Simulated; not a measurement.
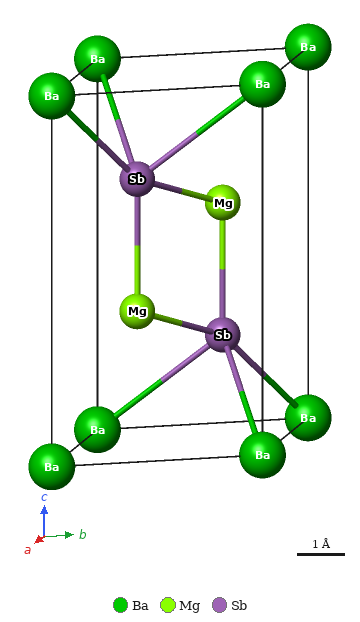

Fig. 1: The structure (ball-and-stick view of the cell of the calculation, seen slightly off an axis). An atom can appear more than once, as a periodic image. Near neighbours in the periodic cell (some may lie outside the picture): Ba has 6 Sb at 3.51 Å; Mg has 4 Sb at 2.89 Å; Sb has 3 Ba at 3.51 Å and 4 Mg at 2.89 Å.

## Single-point calculation of BaMg2Sb2

BaMg2Sb2 (P-3m1, 5 atoms in the cell), computed with DFT LDA, scalar-relativistic, plane waves, PAW, no spin polarisation.

The structure derives from an entry of the Crystallography Open Database.

Input:
```yaml
crystal:
  lattice:
    - [4.7699994908, 0.0, 0.0]
    - [-2.3849997454, 4.130940735, 0.0]
    - [0.0, 0.0, 8.1]
  atoms:
    - { symbol: Ba, position: [0.0, 0.0, 0.0] }
    - { symbol: Mg, position: [0.3333333333, 0.6666666667, 0.6247] }
    - { symbol: Mg, position: [0.6666666667, 0.3333333333, 0.3753] }
    - { symbol: Sb, position: [0.3333333333, 0.6666666667, 0.268] }
    - { symbol: Sb, position: [0.6666666667, 0.3333333333, 0.732] }
basis:
  ecutwfc: 420
kpoints:
  mp_grid: { grid: [6, 6, 2] }
hamiltonian:
  xc: lda
scf:
  occupations: { method: gaussian, width: 0.1 }
output:
  forces: true
  stress: true
  eigenvalues: true
```

Run on 1 thread of Arm Neoverse V1, 24 GiB of memory available, shared host.

Run as:
```bash
dft run input.yaml --threads 1 --pin off --max-ram 2560MiB --backend cpu --events-out ev --progress --plain --runs-dir out
```

Log:
```
Engine: dft, aarch64-unknown-linux-gnu
Pseudopotentials: kind: paw
Pseudopotential: Ba, paw, valence charge 10, recommended cutoff 420 eV (normal), Ba.paw
Pseudopotential: Mg, paw, valence charge 10, recommended cutoff 420 eV (normal), Mg.paw
Pseudopotential: Sb, paw, valence charge 15, recommended cutoff 420 eV (normal), Sb.paw
Functional definition: SPW92
  exchange = slater_x
  correlation = pw_c
Crystal: 5 atoms, lattice volume = 159.607 Å³
Basis set: ecut = 420 eV, 3105 PW (Γ)
Bands: 36, of which v1, the nominal top of the filled ones, is band 30 counted from 1 (29 counted from 0)
Symmetry: 12 space group operations
Space group: P-3m1 (ITA 164), of the structure as read, at distance tolerance 5.4e-5 Å
k-points: 14 of 72
Non-local potential: Ba, projectors of the file, l = 0: 3, l = 1: 2, l = 2: 2, l = 3: 2
Non-local potential: Mg, projectors of the file, l = 0: 3, l = 1: 2, l = 2: 1
Non-local potential: Sb, projectors of the file, l = 0: 2, l = 1: 2, l = 2: 2, l = 3: 2
PAW form: soft (Blöchl's): semilocal exchange-correlation on the pseudo side does not see the compensation charge
PAW frozen core: Ba, regenerated for the run's functional, and the local potential with it (the file was generated under x = pbe(κ = 0.804, μ = 0.2195149727645171), c = pbe(β = 0.06672455060314922))
PAW frozen core: Mg, regenerated for the run's functional, and the local potential with it (the file was generated under x = pbe(κ = 0.804, μ = 0.2195149727645171), c = pbe(β = 0.06672455060314922))
PAW frozen core: Sb, regenerated for the run's functional, and the local potential with it (the file was generated under x = pbe(κ = 0.804, μ = 0.2195149727645171), c = pbe(β = 0.06672455060314922))
PAW one-centre angular grid: Ba, 194 points (default); XC on 64 Gauss nodes
PAW one-centre angular grid: Mg, 110 points (default); XC on 64 Gauss nodes
PAW one-centre angular grid: Sb, 590 points (default); XC on 64 Gauss nodes
Initial density: superposition of atomic densities (neutral atoms: chi_scale 0, normalization atom), corrected by the library's trained network
Initial wavefunctions: pseudopotential atomic-orbital guess
Functional: x = slater, c = lda
SCF iter   1: F=—  HF=-22258.490827 eV  |F-HF|=—  |Δ(HF+E_count)|=         —  Δρ=5.85e-3  dr2=2.35e-2  ethr=1.77e-3  ⟨swp⟩=8.5  Hψ=2374  notcnv=0
preconditioner: auto → Resta (q_TF=auto, 2.318 Å⁻¹)  ε∞=3.3  [insulator: Δε(μ)=0.804 eV  Ē_g=9.003 eV  σ=0.100 eV  W_gap=1.00  n_scr=34 (ndim 8)  ℏωp=13.8 eV  f_vac=0.023  D(μ)=0.00/eV (n_scr^D=0)  ε∞_Penn≈3.3]
SCF iter   2: F=—  HF=-22258.479584 eV  |F-HF|=—  |Δ(HF+E_count)|=   1.12e-2  Δρ=2.53e-3  dr2=5.64e-3  ethr=3.92e-5  ⟨swp⟩=2.0  Hψ=981  notcnv=0  defer=4
SCF iter   3: F=—  HF=-22258.478661 eV  |F-HF|=—  |Δ(HF+E_count)|=   9.23e-4  Δρ=5.57e-4  dr2=6.66e-4  ethr=9.39e-6  ⟨swp⟩=2.0  Hψ=877  notcnv=0  defer=1
automatic band count: iteration 3 solves 35 bands in place of 36: the levels show a gap, and the empty bands left out lie too high to hold charge; the band table lists the bands solved (type scf.n_extra_bands for more)
SCF iter   4: F=—  HF=-22258.478630 eV  |F-HF|=—  |Δ(HF+E_count)|=   3.13e-5  Δρ=2.00e-4  dr2=1.72e-4  ethr=1.11e-6  ⟨swp⟩=2.0  Hψ=756  notcnv=0  defer=1
SCF iter   5: F=—  HF=-22258.478607 eV  |F-HF|=—  |Δ(HF+E_count)|=   2.23e-5  Δρ=4.24e-5  dr2=5.97e-6  ethr=2.87e-7  ⟨swp⟩=2.0  Hψ=705  notcnv=0  defer=1
SCF iter   6: F=—  HF=-22258.478608 eV  |F-HF|=—  |Δ(HF+E_count)|=   5.59e-7  Δρ=1.45e-5  dr2=4.64e-7  ethr=9.95e-9  ⟨swp⟩=2.4  Hψ=824  notcnv=0  defer=1
SCF iter   7: F=-22258.478608 eV  HF=-22258.478608 eV  |F-HF|=2.97e-8  |Δ(HF+E_count)|=   1.82e-8  Δρ=3.91e-6  dr2=6.41e-8  ethr=1.67e-10  ⟨swp⟩=8.8  Hψ=2696  notcnv=0
SCF 1 converged in 7 iterations: F = -22258.478608 eV  dr2 = 6.41e-8
  greatest PAW one-centre occupation: 1.000 electrons in one spin orbital (limit 2), on the Mg atom at site 2 (counted from 0), in its partial waves of l = 0
```

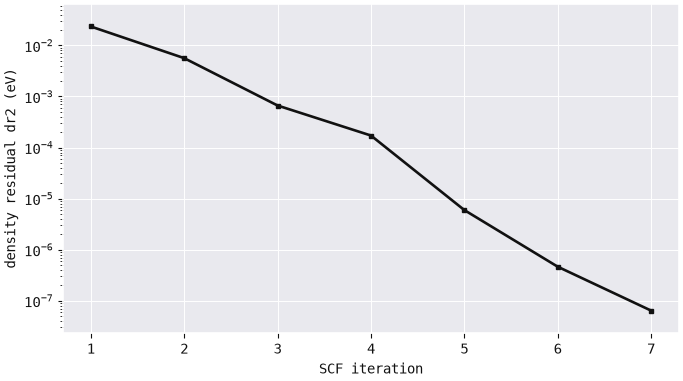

Fig. 2: Convergence of the self-consistent field: density residual dr2 against the SCF iteration. The residual falls at every step.

```
SCF converged after 7 iterations
Free energy (F): -22258.478608 eV
Harris-Foulkes:  -22258.478608 eV  (|F-HF|=2.97e-8)
Internal energy: -22258.478608 eV  (E = F + TS)
E sigma→0 (E₀):  -22258.478608 eV
Fermi energy:    7.100392 eV
--- Per-component energies (eV) ---
  E_band       = -1148.432751
  E_kinetic    = 739.585591
  E_local      = -7546.651857  (includes V_loc(G=0)·N_el)
  E_nonlocal   = 987.619654
  E_hartree    = 3085.487923
  E_xc         = -500.761710
  E_vxc        = -406.212410  (∫ρ·V_xc dr)
  E_paw        = -14457.181461  (= ΣΔE_a)
  E_vpaw       = -1093.754320  (= ΣTr[D̂ρ^β])
  E_aug_tail   = -0.000008  (compensation charges beyond the density's cutoff)
  E_ewald      = -4568.277861
  E_core_change = 1.701121  (= ΣΔE_core)
  E_smearing   = -0.000000  (= −TS)
  E_closure    = -0.000000  (closes the sum)
  Σ components = -22258.478608   (vs F -22258.478608, Δ=0.00e0)
--- Forces (eV/Å), atoms counted from 1 ---
  atom   1  Ba     0.00000000     0.00000000     0.00000000
  atom   2  Mg     0.00000000    -0.00000000    -0.00048726
  atom   3  Mg     0.00000000     0.00000000     0.00048726
  atom   4  Sb     0.00000000    -0.00000000    -0.06258606
  atom   5  Sb    -0.00000000     0.00000000     0.06258606
  max |Σ_I F_I| component: 1.39e-17 eV/Å
--- Stress (GPa, compression-positive) ---
       -1.626033      -0.000000       0.000000
        0.000000      -1.626033      -0.000000
        0.000000      -0.000000      -1.663264
  P = ⅓ Tr σ = -1.6384 GPa (-16.384 kbar)
--- Band table (eV; the first three rows and the last of 14) ---
  k-point 0: bands = ["-68.4143", "-68.4138", "-35.8427", "-35.8401", "-35.8401", "-35.8394", "-35.8369", "-35.8369", "-20.9641", "-20.8742", "-20.8742", "-20.8737", "-20.8737", "-20.8660", "-20.8656", "-20.8558", "-20.8558", "-20.8555", "-20.8555", "-6.3000", "-6.0560", "-6.0560", "-2.5717", "-1.5562", "3.2302", "5.7373", "5.7373", "6.6613", "6.6962", "6.6962", "8.1506", "8.1576", "8.8068", "9.3692", "9.3692"]
  k-point 1: bands = ["-68.4143", "-68.4138", "-35.8427", "-35.8401", "-35.8401", "-35.8394", "-35.8369", "-35.8369", "-20.9641", "-20.8744", "-20.8744", "-20.8735", "-20.8735", "-20.8660", "-20.8657", "-20.8557", "-20.8557", "-20.8556", "-20.8556", "-6.3075", "-6.0560", "-6.0560", "-2.2168", "-2.0032", "4.1001", "4.9446", "6.0724", "6.0724", "6.1770", "6.1770", "8.0759", "8.9833", "9.1628", "9.1628", "10.2061"]
  k-point 2: bands = ["-68.4143", "-68.4138", "-35.8427", "-35.8408", "-35.8401", "-35.8387", "-35.8369", "-35.8369", "-20.9718", "-20.8742", "-20.8741", "-20.8734", "-20.8672", "-20.8658", "-20.8635", "-20.8558", "-20.8558", "-20.8554", "-20.8529", "-6.2699", "-6.1374", "-6.0708", "-2.3936", "-1.5547", "3.4663", "4.9333", "5.4739", "5.6488", "6.3171", "6.3561", "8.3696", "8.6655", "9.5161", "9.6603", "9.6815"]
  k-point 13: bands = ["-68.4141", "-68.4141", "-35.8423", "-35.8423", "-35.8406", "-35.8373", "-35.8373", "-35.8365", "-20.9907", "-20.8741", "-20.8739", "-20.8739", "-20.8652", "-20.8652", "-20.8582", "-20.8558", "-20.8556", "-20.8556", "-20.8269", "-6.2614", "-6.2614", "-6.1606", "-1.5999", "-1.5999", "3.5315", "3.5315", "4.4110", "4.7436", "5.4325", "5.4325", "8.7596", "8.7596", "10.2674", "10.3622", "11.2231"]
```

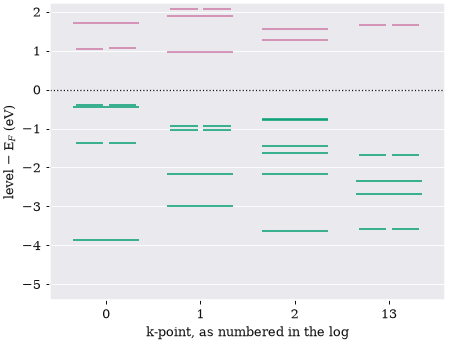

Fig. 3: Kohn–Sham levels near the Fermi level (dotted) at the few k-points that the log prints; levels within 0.02 eV of each other stand side by side. Among these points the highest filled and lowest empty levels are 1.38 eV apart; the gap on the full mesh, 0.81 eV, has an edge at a point that isn't printed.

Summary:

```tsv
quantity	value
outcome	converged
space group (tolerance 0.01 Å)	P-3m1 (164)
electrons treated	60
free energy	−22258.4786 eV
Fermi energy	7.100 eV
gap on the k-point mesh	0.81 eV
pressure	−1.64 GPa
largest force (length of the vector)	0.063 eV/Å
wall time	5.5 s
peak memory	0.4 GiB
```
